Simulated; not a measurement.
# Electronic density of states of 1T-PbI₂ trilayer

1T-PbI₂ trilayer; a = 4.555 Å in the plane. Computed with PBEsol (a plane-wave cutoff of 420 eV and 6 × 6 × 1 k-points). The curves are smoothed (Gaussian, σ = 0.12 eV). Zero is the top of the valence band.

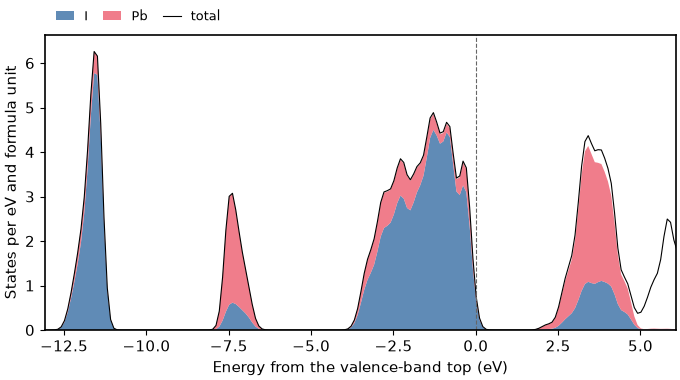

The uppermost 1 eV of the filled states is nearly all I 5p (90 %). Above the gap of 2.1 eV, the first 1.5 eV of empty states are mainly Pb 6p (71 %) with I 5p (20 %). The highest peak of filled states in the plot, at about −11.6 eV, is nearly all I 5s (92 %). Three groups of filled states stand apart in the plot, at least 3.0 eV from each other: 12 electrons per formula unit between −3.7 and 0.0 eV (I 5p leads), 2 electrons per formula unit between −7.7 and −6.7 eV (Pb 6s leads) and 4 electrons per formula unit between −12.5 and −11.2 eV (I 5s leads).

PBEsol as a rule gives too small a gap. Spin–orbit coupling is left out. It splits the 6p states of Pb by over 1 eV, which narrows such gaps, often by several tenths of an eV.

Run time: 50 s on 4 threads of Arm Neoverse V1, shared host (SCF, states at listed k-points, fields at the nuclei and DOS, PBEsol, PbI2, 9 atoms, k-mesh 6×6×1, cutoff 420 eV).
